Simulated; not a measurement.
# AgCl: density of states around the gap, and what it means for S

Chlorargyrite (AgCl) (space group Fm3̄m, No. 225), a = 5.470 Å. Bands from Quantum ESPRESSO (PBEsol, 18 × 18 × 18 k-points) were interpolated to a fine mesh. The Boltzmann equation is solved for rigid bands with a constant relaxation time τ.

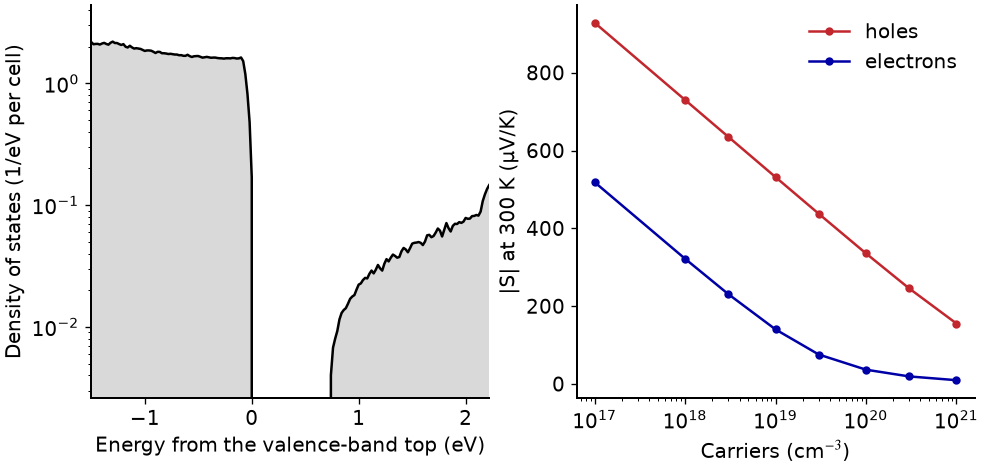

The computed gap is 0.73 eV; gaps from PBEsol are as a rule too small. Within 0.3 eV of the edges of the gap the cell has 0.42 states below and 0.0042 above, both spins counted. Where an edge holds more states, the same number of carriers leaves the Fermi level further out of the band, so |S| is larger for holes: 335 against 37 µV/K for electrons at 10²⁰ cm⁻³. The bands have no spin–orbit coupling, which in a crystal with Ag shifts and splits the band edges somewhat.

Wall times in the study that this comes from, which may hold more runs than are used here (Quantum ESPRESSO's pw.x, PBEsol, AgCl, 2 atoms, cutoff 86 Ry), all on 8 MPI ranks of Arm Neoverse V2, shared host:

| run | k-mesh | dense mesh | wall time |
| --- | --- | --- | --- |
| SCF | 8×8×8 | – | 5.5 s |
| states at fixed density | 18×18×18 | 18×18×18 | 18 s |
| bands at fixed density | – | – | 10 s |

Each time is that of one step. Some steps read the files of earlier runs, which need not all be listed here.

[This study's Quantum ESPRESSO runs used version 7.5.]
